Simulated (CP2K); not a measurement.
# C3H5N (propanenitrile): PBE0/TZV2P-MOLOPT-PBE0-GTH (core potential)

Aim: the energy change on altering one bond length of C3H5N (propanenitrile) at PBE0/TZV2P-MOLOPT-PBE0-GTH (core potential), from 2 runs. 

The calculation is run with CP2K 2026.2.

1 further run of the same task is left out (set aside as unsound or not needed).

**The experiment to reproduce.**

NIST CCCBDB quotes, for the gas: dipole moment 4.02 D.

The results are compared with them further down.

### Step 1. The structure to begin with

The species is C3H5N (9 atoms), meant as a singlet with charge 0. SMILES: `CCC#N`. The shape is that of a PBE0-D4/def2-TZVP optimisation.

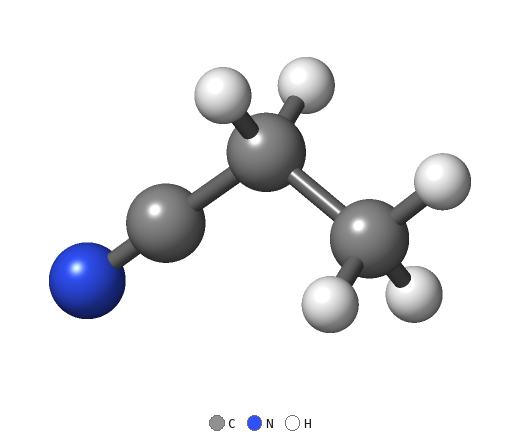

Viewed from a chosen angle; carbon grey, nitrogen blue, hydrogen white.

### Step 2. The energy at PBE0/TZV2P-MOLOPT-PBE0-GTH (core potential)

mol.inp

```
&GLOBAL
  PROJECT mol
  RUN_TYPE ENERGY
  PRINT_LEVEL MEDIUM
&END GLOBAL

&FORCE_EVAL
  METHOD QUICKSTEP
  &DFT
    BASIS_SET_FILE_NAME BASIS_MOLOPT_UZH
    BASIS_SET_FILE_NAME BASIS_ADMM_UZH
    POTENTIAL_FILE_NAME POTENTIAL_UZH
    &QS
      METHOD GPW
      EPS_DEFAULT 1.0E-10
    &END QS
    &MGRID
      CUTOFF 400
      REL_CUTOFF 50
      NGRIDS 4
    &END MGRID
    &POISSON
      PERIODIC NONE
      POISSON_SOLVER MULTIPOLE
    &END POISSON
    &SCF
      SCF_GUESS ATOMIC
      EPS_SCF 1.0E-06
      MAX_SCF 40
      &OT
        MINIMIZER DIIS
        PRECONDITIONER FULL_SINGLE_INVERSE
      &END OT
      &OUTER_SCF
        EPS_SCF 1.0E-06
        MAX_SCF 10
      &END OUTER_SCF
    &END SCF
    &XC
      &XC_FUNCTIONAL
        &PBE
          SCALE_X 0.75
          SCALE_C 1.0
        &END PBE
      &END XC_FUNCTIONAL
      &HF
        FRACTION 0.25
        &SCREENING
          EPS_SCHWARZ 1.0E-09
        &END SCREENING
        &MEMORY
          MAX_MEMORY 1050
        &END MEMORY
      &END HF
    &END XC
    &AUXILIARY_DENSITY_MATRIX_METHOD
      ADMM_TYPE ADMMS
      EXCH_CORRECTION_FUNC PBEX
    &END AUXILIARY_DENSITY_MATRIX_METHOD
    &PRINT
      &MOMENTS
        PERIODIC F
        REFERENCE COM
        MAX_MOMENT 1
      &END MOMENTS
      &MO_CUBES
        NLUMO 1
        NHOMO -1
        WRITE_CUBE F
      &END MO_CUBES
      &HIRSHFELD OFF
      &END HIRSHFELD
    &END PRINT
  &END DFT
  &SUBSYS
    &CELL
      ABC 10.1 10.3 9.9
      PERIODIC NONE
    &END CELL
    &COORD
      C     -0.406530     0.827960    -0.438170
      C     -0.117130    -0.318420     0.526230
      C      0.980750    -1.159530     0.075140
      N      1.850440    -1.812720    -0.296990
      H     -0.677880     0.448780    -1.424000
      H     -1.233850     1.430130    -0.060230
      H      0.466080     1.472300    -0.550620
      H     -0.999220    -0.953050     0.650040
      H      0.137320     0.064530     1.518590
    &END COORD
    &TOPOLOGY
      &CENTER_COORDINATES
      &END CENTER_COORDINATES
    &END TOPOLOGY
    &KIND C
      BASIS_SET ORB TZV2P-MOLOPT-PBE0-GTH-q4
      BASIS_SET AUX_FIT admm-tzp-q4
      POTENTIAL GTH-PBE0-q4
    &END KIND
    &KIND N
      BASIS_SET ORB TZV2P-MOLOPT-PBE0-GTH-q5
      BASIS_SET AUX_FIT admm-tzp-q5
      POTENTIAL GTH-PBE0-q5
    &END KIND
    &KIND H
      BASIS_SET ORB TZV2P-MOLOPT-PBE0-GTH-q1
      BASIS_SET AUX_FIT admm-tzp-q1
      POTENTIAL GTH-PBE0-q1
    &END KIND
  &END SUBSYS
&END FORCE_EVAL
```

Run with:

```sh
$ OMP_NUM_THREADS=1 cp2k.psmp -i mol.inp -o mol.out
```

The log of the run:

```text
CP2K| version string:                                       CP2K version 2026.2
[...]
 GLOBAL| Method name                                                        CP2K
[...]
 GLOBAL| Run type                                                         ENERGY
[...]
 DFT| Spin restricted Kohn-Sham (RKS) calculation                            RKS
 DFT| Multiplicity                                                             1
[...]
 DFT| Charge                                                                   0
[...]
 FUNCTIONAL| PBE:
 QS| Method:                                                                 GPW
[...]
 QS| Density cutoff [a.u.]:                                                200.0
[...]
 QS| Relative density cutoff [a.u.]:                                        25.0
[...]
                             - Atoms:                                          9
[...]
                             - Spherical basis functions:                    186
[...]
 Number of electrons:                                                         22
[...]
     1 OT DIIS     0.80E-01    4.0     0.10328283       -26.5945711516 -2.66E+01
[...]
     5 OT DIIS     0.80E-01    2.6     0.00000082       -29.9644568326 -1.21E-09
  *** SCF run converged in     5 steps ***
[...]
  Overlap energy of the core charge distribution:               0.00001049253515
  Self energy of the core charge distribution:                -71.67005546427689
  Core Hamiltonian energy:                                     22.08945991318831
  Hartree energy:                                              29.08855867508268
  Exchange-correlation energy:                                 -7.29977426970551
  Hartree-Fock Exchange energy:                                -2.17265617937386
  Total energy:                                               -29.96445683255013
[...]
                     Mulliken Population Analysis
 #  Atom  Element  Kind  Atomic population                           Net charge
       1     C        1          4.126660                             -0.126660
       2     C        1          4.122837                             -0.122837
       3     C        1          3.941969                              0.058031
       4     N        2          5.172873                             -0.172873
       5     H        3          0.935295                              0.064705
       6     H        3          0.938548                              0.061452
       7     H        3          0.934954                              0.065046
       8     H        3          0.913425                              0.086575
       9     H        3          0.913440                              0.086560
 # Total charge                             22.000000                 -0.000000
[...]
  Dipole moment [Debye]
    X= -0.3134905E+01 Y=  0.2539545E+01 Z=  0.1123654E+01  Total=      4.1880210
[...]
 HOMO - LUMO gap [eV] :   10.227193
 ENERGY| Total FORCE_EVAL ( QS ) energy [hartree]            -29.964456832550134
[...]
```

Run time: 2 min. Hardware: 1 thread of Arm Neoverse V1, shared host; peak memory 0.94 GiB.

### Step 3. The distorted shape, same level

run.inp

```
&GLOBAL
  PROJECT run
  RUN_TYPE ENERGY
  PRINT_LEVEL MEDIUM
&END GLOBAL

&FORCE_EVAL
  METHOD QS
  &DFT
    BASIS_SET_FILE_NAME BASIS_MOLOPT_UZH
    BASIS_SET_FILE_NAME BASIS_ADMM_UZH
    POTENTIAL_FILE_NAME POTENTIAL_UZH
    &QS
      METHOD GPW
      EPS_DEFAULT 1.0E-10
    &END QS
    &MGRID
      CUTOFF 400
      REL_CUTOFF 50
      NGRIDS 4
    &END MGRID
    &POISSON
      PERIODIC NONE
      POISSON_SOLVER MULTIPOLE
    &END POISSON
    &SCF
      SCF_GUESS ATOMIC
      EPS_SCF 1.0E-06
      MAX_SCF 100
      ADDED_MOS 10
      &DIAGONALIZATION
        ALGORITHM STANDARD
      &END DIAGONALIZATION
      &MIXING
        METHOD DIRECT_P_MIXING
        ALPHA 0.4
      &END MIXING
    &END SCF
    &XC
      &XC_FUNCTIONAL
        &PBE
          SCALE_X 0.75
          SCALE_C 1.0
        &END PBE
      &END XC_FUNCTIONAL
      &HF
        FRACTION 0.25
        &SCREENING
          EPS_SCHWARZ 1.0E-09
        &END SCREENING
        &MEMORY
          MAX_MEMORY 1050
        &END MEMORY
      &END HF
    &END XC
    &AUXILIARY_DENSITY_MATRIX_METHOD
      ADMM_TYPE ADMMS
      EXCH_CORRECTION_FUNC PBEX
    &END AUXILIARY_DENSITY_MATRIX_METHOD
    &PRINT
      &MOMENTS
        PERIODIC F
        REFERENCE COM
        MAX_MOMENT 1
      &END MOMENTS
      &MO ON
        ENERGIES T
        OCCUPATION_NUMBERS T
        NDIGITS 6
        &EACH
          QS_SCF 0
        &END EACH
        ADD_LAST NUMERIC
      &END MO
      &HIRSHFELD OFF
      &END HIRSHFELD
    &END PRINT
  &END DFT
  &SUBSYS
    &CELL
      ABC 10.1 10.5 10.1
      PERIODIC NONE
    &END CELL
    &COORD
      C     -0.449931     0.999881    -0.582800
      C     -0.117130    -0.318420     0.526230
      C      0.980750    -1.159530     0.075140
      N      1.850440    -1.812720    -0.296990
      H     -0.721281     0.620701    -1.568630
      H     -1.277251     1.602051    -0.204860
      H      0.422679     1.644221    -0.695250
      H     -0.999220    -0.953050     0.650040
      H      0.137320     0.064530     1.518590
    &END COORD
    &TOPOLOGY
      &CENTER_COORDINATES
      &END CENTER_COORDINATES
    &END TOPOLOGY
    &KIND C
      BASIS_SET ORB TZV2P-MOLOPT-PBE0-GTH-q4
      BASIS_SET AUX_FIT admm-tzp-q4
      POTENTIAL GTH-PBE0-q4
    &END KIND
    &KIND N
      BASIS_SET ORB TZV2P-MOLOPT-PBE0-GTH-q5
      BASIS_SET AUX_FIT admm-tzp-q5
      POTENTIAL GTH-PBE0-q5
    &END KIND
    &KIND H
      BASIS_SET ORB TZV2P-MOLOPT-PBE0-GTH-q1
      BASIS_SET AUX_FIT admm-tzp-q1
      POTENTIAL GTH-PBE0-q1
    &END KIND
  &END SUBSYS
&END FORCE_EVAL
```

Run with:

```sh
$ OMP_NUM_THREADS=1 cp2k.psmp -i run.inp > run.out 2>&1
```

The log of the run, shortened:

```text
CP2K| version string:                                       CP2K version 2026.2
[...]
 GLOBAL| Method name                                                        CP2K
[...]
 GLOBAL| Run type                                                         ENERGY
[...]
 DFT| Spin restricted Kohn-Sham (RKS) calculation                            RKS
 DFT| Multiplicity                                                             1
[...]
 DFT| Charge                                                                   0
[...]
 FUNCTIONAL| PBE:
 QS| Method:                                                                 GPW
[...]
 QS| Density cutoff [a.u.]:                                                200.0
[...]
 QS| Relative density cutoff [a.u.]:                                        25.0
[...]
                             - Atoms:                                          9
[...]
                             - Spherical basis functions:                    186
[...]
 Number of electrons:                                                         22
[...]
     1 P_Mix/Diag. 0.40E+00    4.1     1.93633863       -26.6864981711 -2.67E+01
[...]
    16 DIIS/Diag.  0.10E-05    2.7     0.00000050       -29.9456838414 -7.00E-13
  *** SCF run converged in    16 steps ***
[...]
  Overlap energy of the core charge distribution:               0.00001048118642
  Self energy of the core charge distribution:                -71.67005546427689
  Core Hamiltonian energy:                                     21.84204895964456
  Hartree energy:                                              29.27489408675512
  Exchange-correlation energy:                                 -7.24056097241300
  Hartree-Fock Exchange energy:                                -2.15202093229706
  Total energy:                                               -29.94568384140084
[...]
                     Mulliken Population Analysis
 #  Atom  Element  Kind  Atomic population                           Net charge
       1     C        1          4.136927                             -0.136927
       2     C        1          4.160159                             -0.160159
       3     C        1          3.939199                              0.060801
[...]
  Dipole moment [Debye]
    X= -0.3162605E+01 Y=  0.2662239E+01 Z=  0.1016342E+01  Total=      4.2570571
 ENERGY| Total FORCE_EVAL ( QS ) energy [hartree]            -29.945683841400839
[...]
```

Run time: 47 s. Hardware: 1 thread of Arm Neoverse V1, shared host; peak memory 1 GiB.

### Step 4. Outcome

At PBE0/TZV2P-MOLOPT-PBE0-GTH (core potential):

```
                                                         quantity         value
                                        first shape: total energy  -29.96446 Eh
                                       first shape: dipole moment        4.19 D
                                         first shape: HOMO energy      -9.29 eV
                                         first shape: LUMO energy       0.94 eV
                                       first shape: HOMO–LUMO gap      10.23 eV
                                    distorted shape: total energy  -29.94568 Eh
                                   distorted shape: dipole moment        4.26 D
                                     distorted shape: HOMO energy      -9.13 eV
                                     distorted shape: LUMO energy       0.44 eV
                                   distorted shape: HOMO–LUMO gap       9.57 eV
energy change with the C1–C2 bond stretched from 1.526 to 1.755 Å      0.511 eV
```

What this shows: With the C1–C2 bond stretched from 1.526 to 1.755 Å the energy rises by 0.51 eV (49.3 kJ/mol). Experiment gives 4.02 D for the dipole moment (NIST CCCBDB), so the computed value is 0.17 D (4 %) too high.
